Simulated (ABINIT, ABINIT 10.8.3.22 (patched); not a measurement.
## How the form of the self-energy moves the gap of MgO (Fm-3m)

Wanted: the gap of MgO (Fm-3m) under several approximations, with cost.

Calculated with ABINIT 10.8.3.22 (patched build); PBE and many-body steps on it, plane waves.

**The experiments to reproduce.**

- Gap 7.83 eV: direct gap at Gamma, low temperature; bulk crystal (literature value) (quoted in “The Band-Gap Studies of Short-Period CdO/MgO Superlattices”, 2021, pmc:8035356).

## 1. Starting point

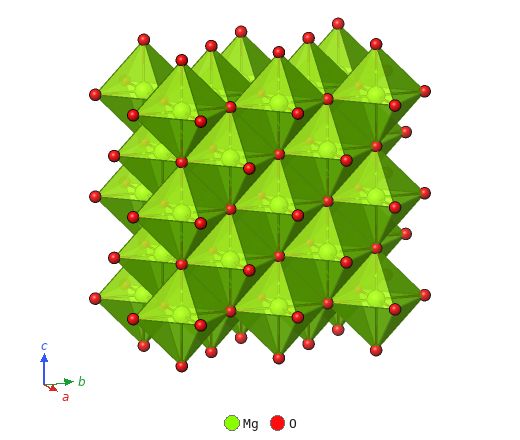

The cell as given, slightly off an axis (magnesium green, oxygen red). 1×2×2 cells are drawn. This picture shows the conventional cell, with its axes. Some periodic images of atoms are drawn too.

The cell and positions are those that the Materials Project relaxed with its own functionals (PBE, PBE+U or r2SCAN), kept fixed.

## 2. Empty states on the mesh, 4×4×4 mesh, 37 bands

This step: ABINIT 10.8.3.22 (patched build); DFT, PBE, plane waves, norm-conserving pseudopotentials.

The sums over transitions need many empty states on a uniform mesh; this step solves for them.

The input, run.abi:

```
acell 3*1.0 Angstrom
rprim 
  -0.000000000000 2.097001392700 2.097001392700
  2.097001392700 0.000000000000 2.097001392700
  2.097001392700 2.097001392700 0.000000000000
ntypat 2
znucl 12 8
natom 2
typat 1 2
xred 
  0.000000000000 0.000000000000 0.000000000000
  0.500000000000 0.500000000000 0.500000000000
pp_dirpath "pseudos"
pseudos "Mg.upf, O.upf"
ecut 38
ngkpt 4 4 4
nshiftk 1
shiftk 0 0 0
kptopt 1
chksymbreak 0
iscf -2
irdden 1
istwfk *1
nband 37
nbdbuf 4
tolwfr 1e-09
nstep 60
prtvol 0
indata_prefix "in"
outdata_prefix "out"
tmpdata_prefix "tmp"
```

The run is started by

```
$ abinit run.abi > log
```

Numbers of over 12 decimals in the logs are rounded to 6 here.

The log of the run:

```text
.Version 10.8.3.22 of ABINIT. v10.8.2 released Aug 2026.

 Symmetries : space group Fm -3 m (#225); Bravais cF (face-center cubic)
[... echo of the input left out ...]
== DATASET  1 ==================================================================
-   mpi_nproc: 1, omp_nthreads: -1 (-1 if OMP is not activated)

--- !DatasetInfo
iteration_state: {dtset: 1, }
dimensions: {natom: 2, nkpt: 8, mband: 37, nsppol: 1, nspinor: 1, nspden: 1, mpw: 1411, }
cutoff_energies: {ecut:  38.0, pawecutdg:  -1.0, }
[...]
1.08114    1.08114    1.59906    1.59906    1.59906    1.62719    2.05588    2.05588
   2.05588    2.25286    2.25286    2.28687    2.28687    2.28687    2.43490    2.62740
   2.62740    2.86865    2.86878    2.86890    2.91451
 prteigrs : prtvol=0 or 1, do not print more k-points.

== END DATASET(S) ==============================================================
================================================================================

 -outvars: echo values of variables after computation  --------
            nband          37
             nkpt           8
          spgroup         225
 [... the other variables as echoed above ...]

 Calculation completed.
```

The job ended after 5.1 s (1 MPI rank of Intel Xeon Platinum 8375C at 2.90GHz (Ice Lake), shared host; peak memory 0.06 GiB).

Numbers from this step:

```
gap                                                           : 4.895 eV
k of the valence top                                          : 0, 0, 0
k of the conduction bottom                                    : 0, 0, 0
least direct gap                                              : 4.895 eV
k points computed                                             : 8
lowest point of the top converged band, above the valence top : 60.2574 eV
```

On this mesh the gap is 4.895 eV.

The density comes from a self-consistent run that is not shown.

## 3. Screening, 4×4×4 mesh, 33 bands, screening to 152.4 eV

The RPA dielectric matrix is built and inverted for each q.

This step: RPA screening on PBE, plane waves, norm-conserving pseudopotentials.

run.abi, as its differences from that of step 2:

```diff
@@ -20,10 +20,11 @@
 chksymbreak 0
-iscf -2
-irdden 1
 istwfk *1
-nband 37
-nbdbuf 4
-tolwfr 1e-09
-nstep 60
-prtvol 0
+occopt 1
+irdwfk 1
+optdriver 3
+nband 33
+ecuteps 5.6
+inclvkb 2
+awtr 1
+symchi 1
 indata_prefix "in"
```

The run is started by

```
$ abinit run.abi > log
```

The log of the run:

```text
.Version 10.8.3.22 of ABINIT. v10.8.2 released Aug 2026.

 Symmetries : space group Fm -3 m (#225); Bravais cF (face-center cubic)
[... echo of the input left out ...]
== DATASET  1 ==================================================================
-   mpi_nproc: 1, omp_nthreads: -1 (-1 if OMP is not activated)

--- !DatasetInfo
iteration_state: {dtset: 1, }
dimensions: {natom: 2, nkpt: 8, mband: 33, nsppol: 1, nspinor: 1, nspden: 1, mpw: 1411, }
cutoff_energies: {ecut:  38.0, pawecutdg:  -1.0, }
electrons: {nelect:   1.60000000E+01, charge:   0.00000000E+00, occopt:   1.00000000E+00, tsmear:   1.00000000E-02, }

 SCREENING: Calculation of the susceptibility and dielectric matrices

 Based on a program developped by R.W. Godby, V. Olevano, G. Onida, and L. Reining.
 Incorporated in ABINIT by V. Olevano, G.-M. Rignanese, and M. Torrent.
.Using double precision arithmetic ; gwpc =  8

[... cell and pseudopotentials left out ...]
--------------------------------------------------------------------------------

 ==== K-mesh for the wavefunctions ====
 Number of points in the irreducible wedge :     8
[... list of points left out ...]
 Together with 48 symmetry operations and time-reversal symmetry
 yields    64 points in the full Brillouin Zone.

 ==== Q-mesh for the screening function ====
 Number of points in the irreducible wedge :     8
[... list of points left out ...]
 Together with 48 symmetry operations and time-reversal symmetry
 yields    64 points in the full Brillouin Zone.

 setmesh: FFT mesh size selected  =    24x   24x   24
          total number of points  =        13824

 vcoul_init : cutoff-mode = AUXILIARY_FUNCTION
 q-points for optical limit:   1
     1)      0.000010    0.000020    0.000030

- screening: taking advantage of time-reversal symmetry
- Maximum band index for partially occupied states nbvw = 8
- Remaining bands to be divided among processors   nbcw = 25
- Number of bands treated by each node ~25

 Number of electrons calculated from density =   16.0000; Expected =   16.0000
 average of density, n =  0.128557
 r_s =    1.2291
 omega_plasma =   34.5863 [eV]

 calculating chi0 at frequencies [eV] :
  1    0.000000E+00    0.000000E+00
  2    0.000000E+00    3.458631E+01

--------------------------------------------------------------------------------
  q-point number  1        q = ( 0.000000, 0.000000, 0.000000) [r.l.u.]
--------------------------------------------------------------------------------
[... chi0 elements left out ...]
 For q-point:  0.000010 0.000020 0.000030
  dielectric constant =   3.1896
  dielectric constant without local fields =   3.3956

  Average fulfillment of the sum rule on Im[epsilon] for q-point    1 :     36.86  [%]
[... wings left out ...]
  q-point number  2        q = ( 0.250000, 0.000000, 0.000000) [r.l.u.]
--------------------------------------------------------------------------------
[... chi0 elements left out ...]
  Average fulfillment of the sum rule on Im[epsilon] for q-point    2 :     54.84  [%]

 [... 6 further q-points ...]
```

It took 6.4 s on 1 MPI rank; peak memory 0.12 GiB.

This step gave:

```yaml
eps_infinity_with_local_fields_on_this_mesh_along_the_program_s_q_direction: 3.190
the_same_without_local_fields: 3.396
plasma_frequency: 34.59 eV
plane_waves_in_the_screening_matrix: 65
```

Local fields lower ε∞ by 6 %. On a Γ-centred mesh this coarse the value itself is usually too large, while a short band sum pulls it down.

## 4. G0W0, Godby-Needs plasmon pole

The self-energy is evaluated for the states that the input lists, and the levels follow from it, in one-shot runs by the linearised quasiparticle equation.

This step: G0W0 on PBE, plane waves, norm-conserving pseudopotentials.

run.abi, as its differences from that of step 3:

```diff
@@ -23,8 +23,15 @@
 irdwfk 1
-optdriver 3
+optdriver 4
 nband 33
+gwcalctyp 0
+ecutsigx 38
+symsigma 1
+nkptgw 1
+kptgw 
+  0.0000000000 0.0000000000 0.0000000000
+bdgw 
+  6 12
 ecuteps 5.6
-inclvkb 2
-awtr 1
-symchi 1
+irdscr 1
+ppmodel 1
 indata_prefix "in"
```

The run is started by

```
$ abinit run.abi > log
```

The log of the run:

```text
.Version 10.8.3.22 of ABINIT. v10.8.2 released Aug 2026.

 Symmetries : space group Fm -3 m (#225); Bravais cF (face-center cubic)
[... echo of the input left out ...]
== DATASET  1 ==================================================================
-   mpi_nproc: 1, omp_nthreads: -1 (-1 if OMP is not activated)

--- !DatasetInfo
iteration_state: {dtset: 1, }
dimensions: {natom: 2, nkpt: 8, mband: 33, nsppol: 1, nspinor: 1, nspden: 1, mpw: 1411, }
cutoff_energies: {ecut:  38.0, pawecutdg:  -1.0, }
electrons: {nelect:   1.60000000E+01, charge:   0.00000000E+00, occopt:   1.00000000E+00, tsmear:   1.00000000E-02, }

 SIGMA: Calculation of the GW corrections

 Based on a program developped by R.W. Godby, V. Olevano, G. Onida, and L. Reining.
 Incorporated in ABINIT by V. Olevano, G.-M. Rignanese, and M. Torrent.
.Using double precision arithmetic ; gwpc =  8

[... cell and pseudopotentials left out ...]
--------------------------------------------------------------------------------

 ==== K-mesh for the wavefunctions ====
 Number of points in the irreducible wedge :     8
[... list of points left out ...]
 Together with 48 symmetry operations and time-reversal symmetry
 yields    64 points in the full Brillouin Zone.

 ==== Q-mesh for screening function ====
 Number of points in the irreducible wedge :     8
[... list of points left out ...]
 Together with 48 symmetry operations and time-reversal symmetry
 yields    64 points in the full Brillouin Zone.

 vcoul_init : cutoff-mode = AUXILIARY_FUNCTION
 q-points for optical limit:   1
     1)      0.000010    0.000020    0.000030
 setmesh: FFT mesh size selected  =    32x   32x   32
          total number of points  =        32768

 Number of electrons calculated from density =   16.0000; Expected =   16.0000
 average of density, n =  0.128557
 r_s =    1.2291
 omega_plasma =   34.5863 [eV]

 === KS Band Gaps ===
  >>>> For spin  1
   Minimum direct gap =   4.8948 [eV], located at k-point      :   0.0000  0.0000  0.0000
   Fundamental gap    =   4.8948 [eV], Top of valence bands at :   0.0000  0.0000  0.0000
                                       Bottom of conduction at :   0.0000  0.0000  0.0000
 SIGMA fundamental parameters:
 PLASMON POLE MODEL  1
 number of plane-waves for SigmaX                 1411
 number of plane-waves for SigmaC and W             65
 number of plane-waves for wavefunctions          1411
 number of bands                                    33
 number of independent spin polarizations            1
 number of spinorial components                      1
 number of k-points in IBZ                           8
 number of q-points in IBZ                           8
 number of symmetry operations                      48
 number of k-points in BZ                           64
 number of q-points in BZ                           64
 number of frequencies for dSigma/dE                 9
 frequency step for dSigma/dE [eV]                0.25
 number of omega for Sigma on real axis              0
 max omega for Sigma on real axis  [eV]           0.00
 zcut for avoiding poles [eV]                     0.10

 EPSILON^-1 parameters (SCR file):
 dimension of the eps^-1 matrix on file             65
 dimension of the eps^-1 matrix used                65
 number of plane-waves for wavefunctions          1411
 number of bands                                    33
 number of q-points in IBZ                           8
 number of frequencies                               2
 number of real frequencies                          1
 number of imag frequencies                          1

 matrix elements of self-energy operator (all in [eV])

 Perturbative Calculation

--- !SelfEnergy_ee
iteration_state: {dtset: 1, }
kpoint     : [   0.000,    0.000,    0.000, ]
spin       : 1
KS_gap     :    4.895
QP_gap     :    7.007
Delta_QP_KS:    2.112
data: !SigmaeeData |
     Band     E0 <VxcDFT>   SigX SigC(E0)      Z dSigC/dE  Sig(E)    E-E0       E
        6   4.841 -20.158 -25.612   4.366   0.810  -0.234 -21.040  -0.882   3.958
        7   4.841 -20.158 -25.612   4.366   0.810  -0.234 -21.040  -0.882   3.958
        8   4.841 -20.158 -25.612   4.366   0.810  -0.234 -21.040  -0.882   3.958
        9   9.736 -13.556  -8.781  -3.340   0.857  -0.167 -12.326   1.230  10.966
       10  20.877  -9.636  -3.703  -4.227   0.869  -0.151  -8.153   1.484  22.361
       11  20.877  -9.636  -3.703  -4.227   0.869  -0.151  -8.153   1.484  22.361
       12  20.877  -9.636  -3.703  -4.227   0.869  -0.151  -8.153   1.484  22.361

== END DATASET(S) ==============================================================
================================================================================

 -outvars: echo values of variables after computation  --------
           etotal      0.0000000000E+00
            nband          33
             nkpt           8
          spgroup         225
 [... the other variables as echoed above ...]

 Calculation completed.
```

Wall time 2.1 s (1 MPI rank); peak memory 0.13 GiB.

This step gave:

- G0W0 gap on the points computed: 7.008 eV
- starting gap on the mesh: 4.895 eV
- k of the valence top: 0, 0, 0
- k of the conduction bottom: 0, 0, 0
- Z at the valence top: 0.81
- Z at the conduction bottom: 0.857
- least direct G0W0 gap on the computed points: 7.008 eV

The gap on the mesh goes from 4.89 eV to 7.01 eV, a correction of +2.11 eV.

## 5. G0W0, Hybertsen-Louie plasmon pole

run.abi, as its differences from that of step 4:

```diff
@@ -35,3 +35,3 @@
 irdscr 1
-ppmodel 1
+ppmodel 2
 indata_prefix "in"
```

The run is started by

```
$ abinit run.abi > log
```

The log of the run:

```text
.Version 10.8.3.22 of ABINIT. v10.8.2 released Aug 2026.

 Symmetries : space group Fm -3 m (#225); Bravais cF (face-center cubic)
[... echo of the input left out ...]
== DATASET  1 ==================================================================
-   mpi_nproc: 1, omp_nthreads: -1 (-1 if OMP is not activated)

--- !DatasetInfo
iteration_state: {dtset: 1, }
dimensions: {natom: 2, nkpt: 8, mband: 33, nsppol: 1, nspinor: 1, nspden: 1, mpw: 1411, }
cutoff_energies: {ecut:  38.0, pawecutdg:  -1.0, }
electrons: {nelect:   1.60000000E+01, charge:   0.00000000E+00, occopt:   1.00000000E+00, tsmear:   1.00000000E-02, }

 SIGMA: Calculation of the GW corrections

 Based on a program developped by R.W. Godby, V. Olevano, G. Onida, and L. Reining.
 Incorporated in ABINIT by V. Olevano, G.-M. Rignanese, and M. Torrent.
.Using double precision arithmetic ; gwpc =  8

[... cell and pseudopotentials left out ...]
--------------------------------------------------------------------------------

 ==== K-mesh for the wavefunctions ====
 Number of points in the irreducible wedge :     8
[... list of points left out ...]
 Together with 48 symmetry operations and time-reversal symmetry
 yields    64 points in the full Brillouin Zone.

 ==== Q-mesh for screening function ====
 Number of points in the irreducible wedge :     8
[... list of points left out ...]
 Together with 48 symmetry operations and time-reversal symmetry
 yields    64 points in the full Brillouin Zone.

 vcoul_init : cutoff-mode = AUXILIARY_FUNCTION
 q-points for optical limit:   1
     1)      0.000010    0.000020    0.000030
 setmesh: FFT mesh size selected  =    32x   32x   32
          total number of points  =        32768

 Number of electrons calculated from density =   16.0000; Expected =   16.0000
[...]
number of q-points in BZ                           64
 number of frequencies for dSigma/dE                 9
 frequency step for dSigma/dE [eV]                0.25
 number of omega for Sigma on real axis              0
 max omega for Sigma on real axis  [eV]           0.00
 zcut for avoiding poles [eV]                     0.10

 EPSILON^-1 parameters (SCR file):
 dimension of the eps^-1 matrix on file             65
 dimension of the eps^-1 matrix used                65
 number of plane-waves for wavefunctions          1411
 number of bands                                    33
 number of q-points in IBZ                           8
 number of frequencies                               2
 number of real frequencies                          1
 number of imag frequencies                          1

 matrix elements of self-energy operator (all in [eV])

 Perturbative Calculation

--- !SelfEnergy_ee
iteration_state: {dtset: 1, }
kpoint     : [   0.000,    0.000,    0.000, ]
spin       : 1
KS_gap     :    4.895
QP_gap     :    7.298
Delta_QP_KS:    2.403
data: !SigmaeeData |
     Band     E0 <VxcDFT>   SigX SigC(E0)      Z dSigC/dE  Sig(E)    E-E0       E
        6   4.841 -20.158 -25.612   3.766   0.891  -0.122 -21.663  -1.505   3.335
        7   4.841 -20.158 -25.612   3.766   0.891  -0.122 -21.663  -1.505   3.335
        8   4.841 -20.158 -25.612   3.766   0.891  -0.122 -21.663  -1.505   3.335
        9   9.736 -13.556  -8.781  -3.783   0.904  -0.106 -12.659   0.897  10.633
       10  20.877  -9.636  -3.703  -4.512   0.909  -0.100  -8.344   1.293  22.170
       11  20.877  -9.636  -3.703  -4.512   0.909  -0.100  -8.344   1.293  22.170
       12  20.877  -9.636  -3.703  -4.512   0.909  -0.100  -8.344   1.293  22.170

== END DATASET(S) ==============================================================
================================================================================

 -outvars: echo values of variables after computation  --------
           etotal      0.0000000000E+00
            nband          33
             nkpt           8
          spgroup         225
 [... the other variables as echoed above ...]

 Calculation completed.
```

Run time: 2.2 s. Hardware: 1 MPI rank; peak memory 0.13 GiB.

Numbers from this step:

```
G0W0 gap on the points computed              : 7.298 eV
starting gap on the mesh                     : 4.895 eV
k of the valence top                         : 0, 0, 0
k of the conduction bottom                   : 0, 0, 0
Z at the valence top                         : 0.891
Z at the conduction bottom                   : 0.904
least direct G0W0 gap on the computed points : 7.298 eV
```

Against G0W0 in ABINIT (4×4×4 mesh, 33 bands, screening to 152.4 eV, Godby-Needs plasmon pole), the gap moves by +0.290 eV.

## 6. G0W0, von der Linden-Horsch plasmon pole

run.abi, as its differences from that of step 5:

```diff
@@ -35,3 +35,3 @@
 irdscr 1
-ppmodel 2
+ppmodel 3
 indata_prefix "in"
```

The run is started by

```
$ abinit run.abi > log
```

The log of the run:

```text
.Version 10.8.3.22 of ABINIT. v10.8.2 released Aug 2026.

 Symmetries : space group Fm -3 m (#225); Bravais cF (face-center cubic)
[... echo of the input left out ...]
== DATASET  1 ==================================================================
-   mpi_nproc: 1, omp_nthreads: -1 (-1 if OMP is not activated)

--- !DatasetInfo
iteration_state: {dtset: 1, }
dimensions: {natom: 2, nkpt: 8, mband: 33, nsppol: 1, nspinor: 1, nspden: 1, mpw: 1411, }
cutoff_energies: {ecut:  38.0, pawecutdg:  -1.0, }
[...]
10  20.877  -9.636  -3.703  -4.444   0.917  -0.091  -8.271   1.365  22.242
       11  20.877  -9.636  -3.703  -4.444   0.917  -0.091  -8.271   1.365  22.242
       12  20.877  -9.636  -3.703  -4.444   0.917  -0.091  -8.271   1.365  22.242

== END DATASET(S) ==============================================================
================================================================================

 -outvars: echo values of variables after computation  --------
           etotal      0.0000000000E+00
            nband          33
             nkpt           8
          spgroup         225
 [... the other variables as echoed above ...]

 Calculation completed.
```

Run time: 2 s. Hardware: 1 MPI rank; peak memory 0.13 GiB.

This step gave:

```
G0W0 gap on the points computed              : 7.075 eV
starting gap on the mesh                     : 4.895 eV
k of the valence top                         : 0, 0, 0
k of the conduction bottom                   : 0, 0, 0
least direct G0W0 gap on the computed points : 7.075 eV
```

Against G0W0 in ABINIT (4×4×4 mesh, 33 bands, screening to 152.4 eV, Godby-Needs plasmon pole), the gap moves by +0.067 eV.

(Continued in part 2 of 2.)

[Paths, hosts, dates, memory and timing lines, banners, echoed tables and standing remarks are left out of the program output.]

[Logs are printed without paths, hosts, clocks, repeated set-up lines and the standing remarks that a program may print on its own settings, such as how far it seeks lower states.]

[Runs of the session that timed out or met a known fault of the program may be left out.]

[Hosts, paths, dates, database ids (printed as entryN), source tags and the programs' standing remarks are cut or masked in the printed files.]

[G0W0 gaps are taken among the corrected bands and points alone; a level outside them can change the order at an edge.]

[Where the unnamed code stands beside ABINIT at settings called matched, ABINIT's density can come from a denser mesh and the files from another edition; pairs whose starting gaps differed by over 0.03 eV were left out, so agreement reads better than it is.]
